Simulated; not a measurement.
## Geometry relaxation, with input and output: Si8C8O (part 1 of 2)

Si8C8O (defect cell, 17 atoms in the cell), computed with DFT PBE, scalar-relativistic, plane waves, PAW, no spin polarisation.

The structure derives from a Materials Project entry. It belongs to a series of runs on one base structure; here: O interstitial, charge +0, atoms relaxed at the host's cell.

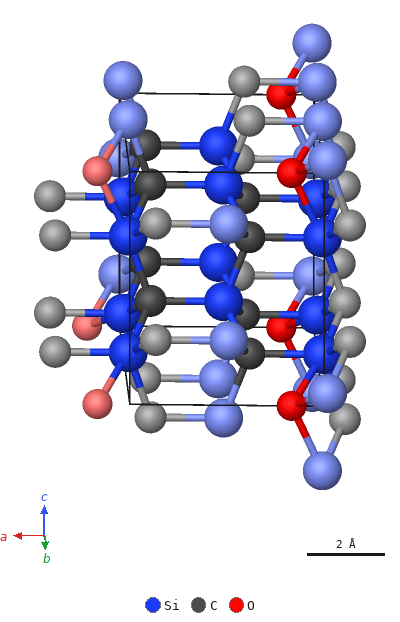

*The input geometry (ball-and-stick view of the cell of the calculation, seen at an oblique angle; neighbours outside the cell are drawn fainter). An atom can appear more than once, as a periodic image.*

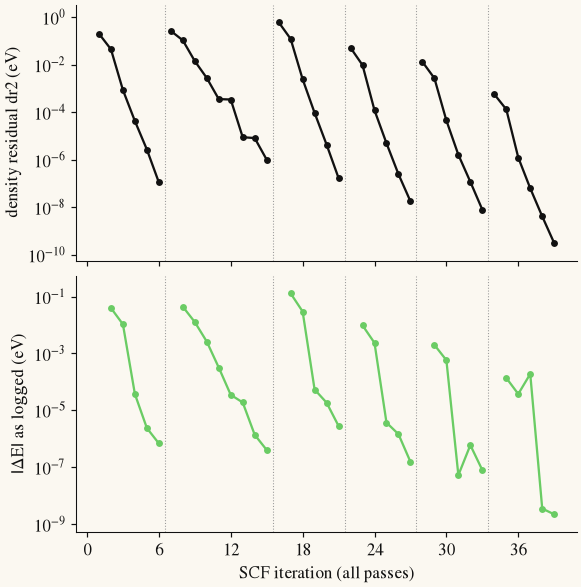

*Convergence of the self-consistent field: density residual dr2 and size of the energy change against the SCF iteration. The dotted lines part the SCF passes of the relaxation: geometry steps, rejected trials and re-solves on a re-selected basis.*

The 6 passes take 6 to 9 iterations each, 39 in all.

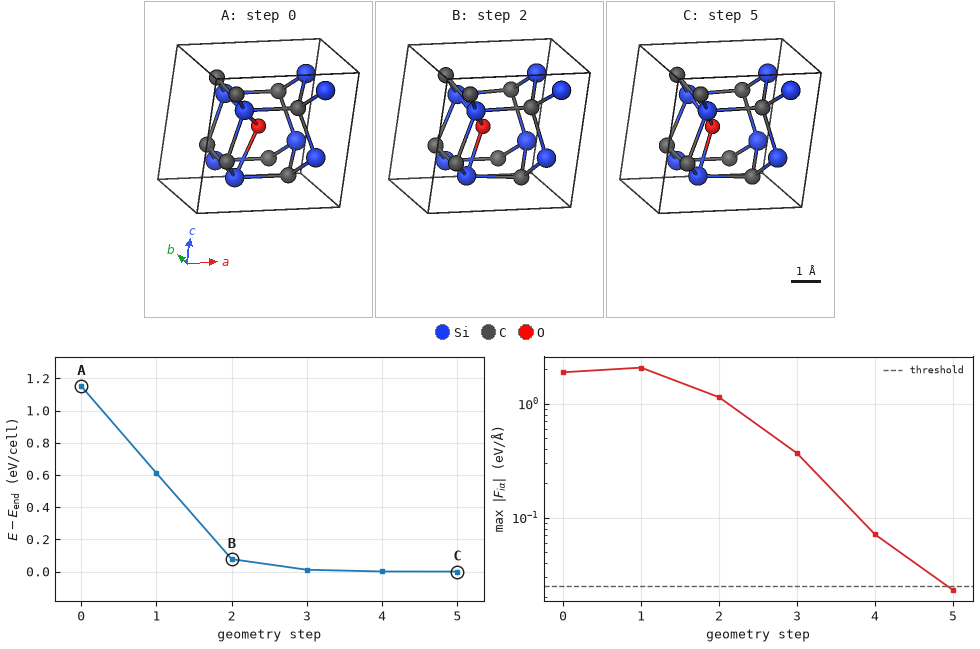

*Frames of the relaxation (ball-and-stick view of the cell of the calculation (origin shifted), seen slightly off an axis) above the curves, on which the letters mark them (the first geometry is step 0 here and step 1 in the log).*

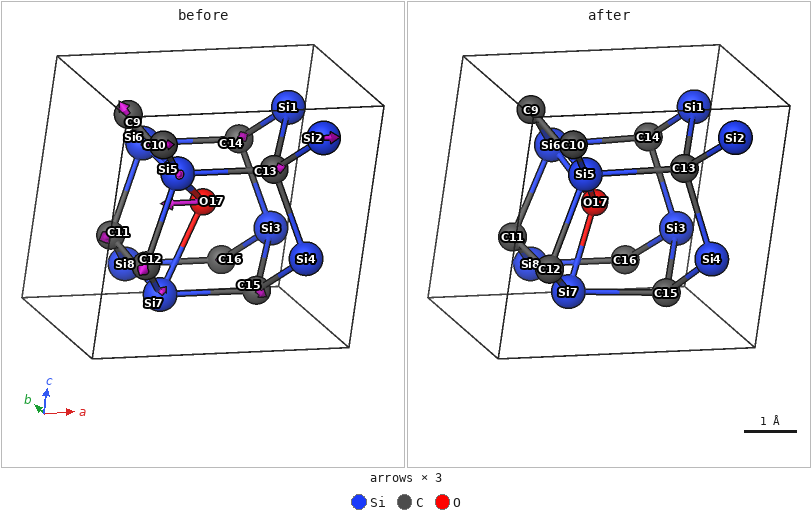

*Before (left) and after (right) the relaxation, at one scale (ball-and-stick view of the cell of the calculation (origin shifted), seen slightly off an axis). The pink arrows give the displacements, magnified 3 times.*

Over 5 geometry steps the energy falls by 1.152 eV per cell of the calculation. The largest force component goes from 1.9 to 0.023 eV/Å. The largest move is that of O17, 0.29 Å. By element the largest moves are O 0.29 Å, Si 0.12 Å, C 0.11 Å. The cell doesn't change. Among the contacts that change: Si5–O17 1.976 → 1.805 Å, Si8–C11 1.893 → 1.823 Å, Si5–C12 1.893 → 1.955 Å, Si1–C9 1.907 → 1.852 Å. Among the angles that change: C14–Si6–O17 64.6° → 76.5°, Si5–C9–Si6 109.5° → 100.0°, Si5–O17–Si6 102.9° → 112.2°. (Atoms are counted from 1 in the order of the input.)

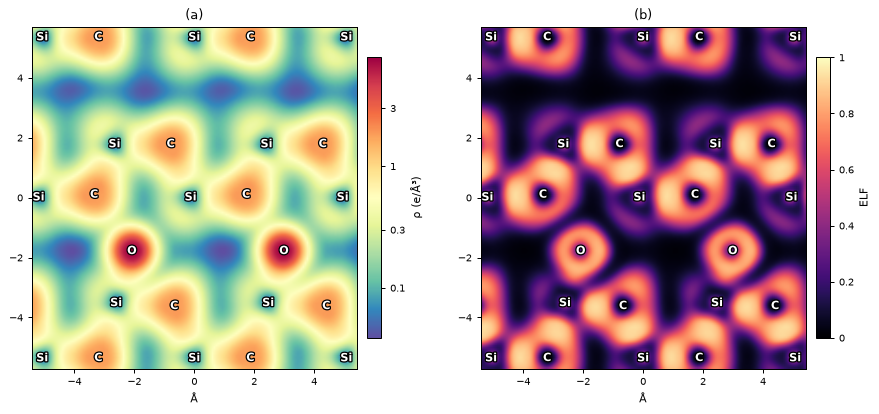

*(a) valence pseudo-density; (b) ELF on the (011) plane of the calculation cell.*

Si–C (1.82 Å): ρ is about 0.96 e/Å³ halfway; the ELF peaks at about 0.90 between the atoms, which marks a covalent bond. Si–C (1.87 Å): ρ is about 0.9 e/Å³ halfway; the ELF peaks at about 0.95 between the atoms, which marks a shared electron pair. Away from the nuclei the density in this plane falls to 0.04 e/Å³ at its lowest. Core electrons are frozen (PAW), so the fields are smoothed inside the atomic spheres.

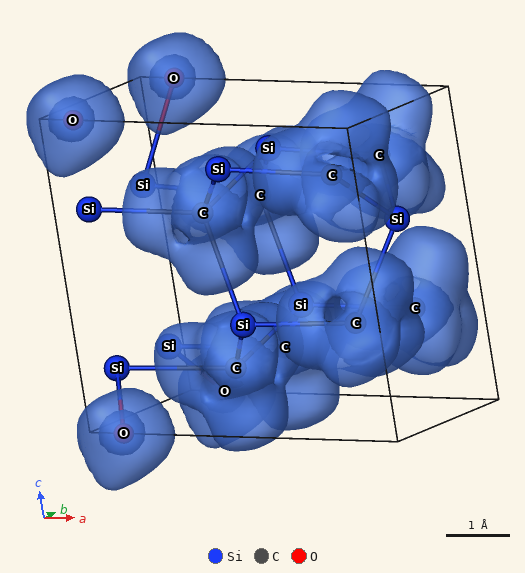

*Isosurface of the ELF at 0.7 (blue), seen slightly off an axis. Only the valence region is drawn (cores and ρ < 0.01 e/Å³ removed). Sticks mark near contacts. The outline is the calculation cell.*

Values along the shortest contacts: Si–O (1.81 Å): the ELF peaks at about 0.85 between the atoms (a shared but strongly polarised pair). Si–C (1.82 Å): the ELF peaks at about 0.90 between the atoms (a covalent bond).

The input that produced these results follows, with the program's output.

## Input file
```yaml
crystal:
  lattice:
    - [0.0, 0.0, 5.0742922929]
    - [-3.0919365161, 5.3553911397, 0.0]
    - [-3.0919365161, -5.3553911397, 0.0]
  atoms:
    - { symbol: Si, position: [0.4995817072, 0.1666666667, 0.3333333333] }
    - { symbol: Si, position: [0.4995817072, 0.6666666667, 0.3333333333] }
    - { symbol: Si, position: [0.4995817072, 0.1666666667, 0.8333333333] }
    - { symbol: Si, position: [0.4995817072, 0.6666666667, 0.8333333333] }
    - { symbol: Si, position: [0.9995817072, 0.8333333333, 0.1666666667] }
    - { symbol: Si, position: [0.9995817072, 0.3333333333, 0.1666666667] }
    - { symbol: Si, position: [0.9995817072, 0.8333333333, 0.6666666667] }
    - { symbol: Si, position: [0.9995817072, 0.3333333333, 0.6666666667] }
    - { symbol: C, position: [0.8754182928, 0.1666666667, 0.3333333333] }
    - { symbol: C, position: [0.8754182928, 0.6666666667, 0.3333333333] }
    - { symbol: C, position: [0.8754182928, 0.1666666667, 0.8333333333] }
    - { symbol: C, position: [0.8754182928, 0.6666666667, 0.8333333333] }
    - { symbol: C, position: [0.3754182928, 0.8333333333, 0.1666666667] }
    - { symbol: C, position: [0.3754182928, 0.3333333333, 0.1666666667] }
    - { symbol: C, position: [0.3754182928, 0.8333333333, 0.6666666667] }
    - { symbol: C, position: [0.3754182928, 0.3333333333, 0.6666666667] }
    - { symbol: O, position: [0.1666666667, 0.0, 0.0] }
  host:
    lattice:
      - [3.0919365161, 0.0, 0.0]
      - [-1.545968258, 2.6776955698, 0.0]
      - [0.0, 0.0, 5.0742922929]
    atoms:
      - { symbol: Si, position: [0.3333333333, 0.6666666667, 0.4995817072] }
      - { symbol: Si, position: [0.6666666667, 0.3333333333, 0.9995817072] }
      - { symbol: C, position: [0.3333333333, 0.6666666667, 0.8754182928] }
      - { symbol: C, position: [0.6666666667, 0.3333333333, 0.3754182928] }
basis:
  ecutwfc: 420
  xc_grid: 2
kpoints:
  mp_grid: { grid: [2, 2, 2], shift: [0.0, 0.0, 0.0] }
hamiltonian:
  xc: pbe
scf:
  occupations: { method: gaussian, width: 0.01 }
output:
  forces: true
  stress: false
  eigenvalues: true
  charged_corrections:
    defect_position: [0.16666667, 0.0, 0.0]
    epsilon: [[10.2148, 0.0, 0.0], [0.0, 10.2148, 0.0], [0.0, 0.0, 11.3838]]
  write_density: true
  write_potential: true
  elf: true
  volumetric_format: npy
relax:
  adjacent_minimum: "off"
  f_tol: 0.025
  max_steps: 45
```

Command:
```bash
dft run input.yaml --threads 4 --pin off --max-ram 10240MiB --backend cpu --events-out ev --progress --plain --runs-dir out
```

## What the program printed
```
Engine: dft, aarch64-unknown-linux-gnu
Pseudopotentials: kind: paw
Pseudopotential: Si, paw, valence charge 4, recommended cutoff 420 eV (normal), Si.paw
Pseudopotential: C, paw, valence charge 4, recommended cutoff 420 eV (normal), C.paw
Pseudopotential: O, paw, valence charge 6, recommended cutoff 420 eV (normal), O.paw
Functional definition: PBE
  parameter kappa = 0.804
  parameter beta = 0.06672455060314922
  exchange = pbe_x(kappa = kappa, mu = beta*pi^2/3)
  correlation = pbe_c(beta = beta)
Crystal: 17 atoms, lattice volume = 168.046 Å³
Basis set: ecut = 420 eV, 3299 PW (Γ), exchange–correlation on 72×90×90 points (8 copies of the dense FFT grid, shifted against one another)
Bands: 52, of which v1, the nominal top of the filled ones, is band 35 counted from 1 (34 counted from 0)
Symmetry: 6 space group operations
Space group: P3m1 (ITA 156), of the structure as read, at distance tolerance 5.5e-5 Å
k-points: 4 of 8
Non-local potential: Si, projectors of the file, l = 0: 2, l = 1: 2, l = 2: 2
Non-local potential: C, projectors of the file, l = 0: 2, l = 1: 2, l = 2: 1
Non-local potential: O, projectors of the file, l = 0: 2, l = 1: 2, l = 2: 1
PAW form: soft (Blöchl's): semilocal exchange-correlation on the pseudo side does not see the compensation charge
PAW one-centre angular grid: Si, 110 points (default); XC on 64 Gauss nodes
PAW one-centre angular grid: C, 110 points (default); XC on 64 Gauss nodes
PAW one-centre angular grid: O, 110 points (default); XC on 64 Gauss nodes
Initial density: superposition of atomic densities (neutral atoms: chi_scale 0, normalization atom), corrected by the library's trained network
Initial wavefunctions: pseudopotential atomic-orbital guess
Functional: x = pbe(κ = 0.804, μ = 0.2195149727645171), c = pbe(β = 0.06672455060314922)
SCF iter   1: F=—  HF=-7656.706371 eV  |F-HF|=—  |Δ(HF+E_count)|=         —  Δρ=1.13e-2  dr2=2.02e-1  ethr=1.77e-3  ⟨swp⟩=6.2  Hψ=923  notcnv=0  defer=17
preconditioner: auto → Resta (q_TF=auto, 2.358 Å⁻¹)  ε∞=5.0  [insulator: Δε(μ)=0.095 eV  Ē_g=11.988 eV  σ=0.010 eV  W_gap=0.67  n_scr=32 (ndim 8)  ℏωp=24.0 eV  f_vac=0.000  D(μ)=38.57/eV (n_scr^D=754)  ε∞_Penn≈5.0]
SCF iter   2: F=—  HF=-7656.666722 eV  |F-HF|=—  |Δ(HF+E_count)|=   3.96e-2  Δρ=5.02e-3  dr2=4.47e-2  ethr=2.89e-4  ⟨swp⟩=2.0  Hψ=258  notcnv=0  defer=35
SCF iter   3: F=—  HF=-7656.656101 eV  |F-HF|=—  |Δ(HF+E_count)|=   1.06e-2  Δρ=7.00e-4  dr2=8.62e-4  ethr=6.38e-5  ⟨swp⟩=2.2  Hψ=290  notcnv=0  defer=40
SCF iter   4: F=—  HF=-7656.656139 eV  |F-HF|=—  |Δ(HF+E_count)|=   3.74e-5  Δρ=1.54e-4  dr2=4.26e-5  ethr=1.23e-6  ⟨swp⟩=2.0  Hψ=325  notcnv=0  defer=40
iter 5 did not close the SCF: its close was put off for the readings that it lacked (scf_convergence_deferred on its scf_iter line)
SCF iter   5: F=-7656.656141 eV  HF=-7656.656141 eV  |F-HF|=2.10e-7  |Δ(HF+E_count)|=   2.39e-6  Δρ=4.51e-5  dr2=2.70e-6  ethr=6.08e-8  ⟨swp⟩=2.0  Hψ=307  notcnv=0  defer=40
SCF iter   6: F=-7656.656142 eV  HF=-7656.656142 eV  |F-HF|=6.74e-8  |Δ(HF+E_count)|=   6.90e-7  Δρ=7.97e-6  dr2=1.12e-7  ethr=3.86e-9  ⟨swp⟩=15.5  Hψ=1665  notcnv=0
SCF 1 converged in 6 iterations: F = -7656.656142 eV  dr2 = 1.12e-7
  greatest PAW one-centre occupation: 0.894 electrons in one spin orbital (limit 2), on the O atom at site 16 (counted from 0), in its partial waves of l = 0
relax step   1: F+E_penalty+E_count = -7656.65614182 eV  Δ(F+E_penalty+E_count) = +0.000e0 eV  max|allowed force component| = 1.880e0 eV/Å  Δτ_max = 0.0000 Å  (6 SCF iters, dr2 threshold 1.56e-5 eV, accepted)
Initial density: handed on by an earlier stage of this run
Initial wavefunctions: those handed on with the density
iter 1 solved again at ethr=3.69e-4 eV; its pass at ethr=3.10e-3 eV (dr2=2.58e-1 eV) is discarded
SCF iter   1: F=—  HF=-7657.256458 eV  |F-HF|=—  |Δ(HF+E_count)|=         —  Δρ=1.60e-2  dr2=2.64e-1  ethr=3.69e-4  ⟨swp⟩=1.2  Hψ=740  notcnv=0  defer=41
preconditioner: auto → Resta (q_TF=auto, 2.358 Å⁻¹)  ε∞=5.0  [insulator: Δε(μ)=0.033 eV  Ē_g=12.028 eV  σ=0.010 eV  W_gap=0.98  n_scr=32 (ndim 8)  ℏωp=24.0 eV  f_vac=0.000  D(μ)=4.28/eV (n_scr^D=26)  ε∞_Penn≈5.0]
SCF iter   2: F=—  HF=-7657.212499 eV  |F-HF|=—  |Δ(HF+E_count)|=   4.40e-2  Δρ=1.01e-2  dr2=1.06e-1  ethr=3.69e-4  ⟨swp⟩=1.8  Hψ=171  notcnv=0  defer=41
SCF iter   3: F=—  HF=-7657.199822 eV  |F-HF|=—  |Δ(HF+E_count)|=   1.27e-2  Δρ=3.27e-3  dr2=1.42e-2  ethr=1.51e-4  ⟨swp⟩=1.5  Hψ=170  notcnv=0  defer=41
SCF iter   4: F=—  HF=-7657.197215 eV  |F-HF|=—  |Δ(HF+E_count)|=   2.61e-3  Δρ=1.20e-3  dr2=2.76e-3  ethr=2.03e-5  ⟨swp⟩=2.2  Hψ=281  notcnv=0  defer=41
SCF iter   5: F=—  HF=-7657.196896 eV  |F-HF|=—  |Δ(HF+E_count)|=   3.20e-4  Δρ=3.94e-4  dr2=3.57e-4  ethr=3.94e-6  ⟨swp⟩=1.0  Hψ=167  notcnv=0  defer=41
SCF iter   6: F=—  HF=-7657.196860 eV  |F-HF|=—  |Δ(HF+E_count)|=   3.52e-5  Δρ=6.44e-4  dr2=3.43e-4  ethr=5.09e-7  ⟨swp⟩=2.0  Hψ=307  notcnv=0  defer=41
SCF iter   7: F=—  HF=-7657.196841 eV  |F-HF|=—  |Δ(HF+E_count)|=   1.90e-5  Δρ=1.29e-4  dr2=8.89e-6  ethr=1.43e-7  ⟨swp⟩=18.0  Hψ=1803  notcnv=0
SCF iter   8: F=—  HF=-7657.196840 eV  |F-HF|=—  |Δ(HF+E_count)|=   1.39e-6  Δρ=1.08e-4  dr2=8.20e-6  ethr=1.27e-8  ⟨swp⟩=11.0  Hψ=1443  notcnv=0
SCF iter   9: F=-7657.196839 eV  HF=-7657.196840 eV  |F-HF|=7.02e-7  |Δ(HF+E_count)|=   4.07e-7  Δρ=3.81e-5  dr2=1.01e-6  ethr=1.17e-8  ⟨swp⟩=8.0  Hψ=1111  notcnv=0
SCF 2 converged in 9 iterations: F = -7657.196839 eV  dr2 = 1.01e-6
  greatest PAW one-centre occupation: 0.891 electrons in one spin orbital (limit 2), on the O atom at site 16 (counted from 0), in its partial waves of l = 0
relax step   2: F+E_penalty+E_count = -7657.19683887 eV  Δ(F+E_penalty+E_count) = -5.407e-1 eV  max|allowed force component| = 2.065e0 eV/Å  Δτ_max = 0.0926 Å  (9 SCF iters, dr2 threshold 1.00e-4 eV, accepted)
iter 1 solved again at ethr=8.74e-4 eV; its pass at ethr=3.10e-3 eV (dr2=6.12e-1 eV) is discarded
SCF iter   1: F=—  HF=-7657.889644 eV  |F-HF|=—  |Δ(HF+E_count)|=         —  Δρ=1.77e-2  dr2=6.15e-1  ethr=8.74e-4  ⟨swp⟩=1.0  Hψ=850  notcnv=0  defer=22
preconditioner: auto → Resta (q_TF=auto, 2.358 Å⁻¹)  ε∞=4.9  [insulator: Δε(μ)=0.035 eV  Ē_g=12.088 eV  σ=0.010 eV  W_gap=0.67  n_scr=32 (ndim 8)  ℏωp=24.0 eV  f_vac=0.000  D(μ)=38.57/eV (n_scr^D=754)  ε∞_Penn≈4.9]
SCF iter   2: F=—  HF=-7657.760543 eV  |F-HF|=—  |Δ(HF+E_count)|=   1.29e-1  Δρ=7.89e-3  dr2=1.22e-1  ethr=8.74e-4  ⟨swp⟩=2.8  Hψ=326  notcnv=0  defer=22
SCF iter   3: F=—  HF=-7657.730790 eV  |F-HF|=—  |Δ(HF+E_count)|=   2.98e-2  Δρ=1.25e-3  dr2=2.46e-3  ethr=1.75e-4  ⟨swp⟩=2.0  Hψ=297  notcnv=0  defer=40
SCF iter   4: F=—  HF=-7657.730736 eV  |F-HF|=—  |Δ(HF+E_count)|=   5.41e-5  Δρ=2.79e-4  dr2=9.40e-5  ethr=3.52e-6  ⟨swp⟩=2.8  Hψ=372  notcnv=0  defer=41
iter 5 did not close the SCF: its close was put off for the readings that it lacked (scf_convergence_deferred on its scf_iter line)
SCF iter   5: F=-7657.730757 eV  HF=-7657.730755 eV  |F-HF|=2.29e-6  |Δ(HF+E_count)|=   1.87e-5  Δρ=5.24e-5  dr2=4.35e-6  ethr=1.34e-7  ⟨swp⟩=2.0  Hψ=265  notcnv=0  defer=41
SCF iter   6: F=-7657.730758 eV  HF=-7657.730758 eV  |F-HF|=1.03e-7  |Δ(HF+E_count)|=   2.84e-6  Δρ=1.06e-5  dr2=1.71e-7  ethr=6.22e-9  ⟨swp⟩=15.2  Hψ=1724  notcnv=0
SCF 3 converged in 6 iterations: F = -7657.730758 eV  dr2 = 1.71e-7
  greatest PAW one-centre occupation: 0.886 electrons in one spin orbital (limit 2), on the O atom at site 16 (counted from 0), in its partial waves of l = 0
relax step   3: F+E_penalty+E_count = -7657.73075772 eV  Δ(F+E_penalty+E_count) = -5.339e-1 eV  max|allowed force component| = 1.136e0 eV/Å  Δτ_max = 0.1965 Å  (6 SCF iters, dr2 threshold 1.00e-4 eV, accepted)
SCF iter   1: F=—  HF=-7657.808762 eV  |F-HF|=—  |Δ(HF+E_count)|=         —  Δρ=4.66e-3  dr2=5.16e-2  ethr=5.52e-4  ⟨swp⟩=3.0  Hψ=424  notcnv=0  defer=41
preconditioner: auto → Resta (q_TF=auto, 2.358 Å⁻¹)  ε∞=4.9  [insulator: Δε(μ)=0.082 eV  Ē_g=12.092 eV  σ=0.010 eV  W_gap=0.67  n_scr=32 (ndim 8)  ℏωp=24.0 eV  f_vac=0.000  D(μ)=38.57/eV (n_scr^D=754)  ε∞_Penn≈4.9]
SCF iter   2: F=—  HF=-7657.799055 eV  |F-HF|=—  |Δ(HF+E_count)|=   9.71e-3  Δρ=2.00e-3  dr2=9.62e-3  ethr=7.38e-5  ⟨swp⟩=2.0  Hψ=260  notcnv=0  defer=41
SCF iter   3: F=—  HF=-7657.796707 eV  |F-HF|=—  |Δ(HF+E_count)|=   2.35e-3  Δρ=2.87e-4  dr2=1.21e-4  ethr=1.37e-5  ⟨swp⟩=2.2  Hψ=285  notcnv=0  defer=41
iter 4 did not close the SCF: its close was put off for the readings that it lacked (scf_convergence_deferred on its scf_iter line)
SCF iter   4: F=-7657.796711 eV  HF=-7657.796711 eV  |F-HF|=2.78e-7  |Δ(HF+E_count)|=   3.72e-6  Δρ=5.47e-5  dr2=4.96e-6  ethr=1.73e-7  ⟨swp⟩=2.0  Hψ=279  notcnv=0  defer=41
iter 5 did not close the SCF: its close was put off for the readings that it lacked (scf_convergence_deferred on its scf_iter line)
SCF iter   5: F=-7657.796712 eV  HF=-7657.796712 eV  |F-HF|=1.10e-7  |Δ(HF+E_count)|=   1.46e-6  Δρ=1.14e-5  dr2=2.47e-7  ethr=7.09e-9  ⟨swp⟩=2.0  Hψ=293  notcnv=0  defer=41
SCF iter   6: F=-7657.796712 eV  HF=-7657.796712 eV  |F-HF|=2.69e-9  |Δ(HF+E_count)|=   1.56e-7  Δρ=3.57e-6  dr2=1.79e-8  ethr=3.53e-10  ⟨swp⟩=15.5  Hψ=1621  notcnv=0
SCF 4 converged in 6 iterations: F = -7657.796712 eV  dr2 = 1.79e-8
relax step   4: F+E_penalty+E_count = -7657.79671241 eV  Δ(F+E_penalty+E_count) = -6.595e-2 eV  max|allowed force component| = 3.661e-1 eV/Å  Δτ_max = 0.0401 Å  (6 SCF iters, dr2 threshold 1.00e-4 eV, accepted)
```

Cost: the PBE relaxation behind this (17 atoms in its input) took 5.5 s (wall time) on 4 threads of Arm Neoverse V1, with a peak memory of 0.48 GiB. The machine was shared, and the program was a development build.
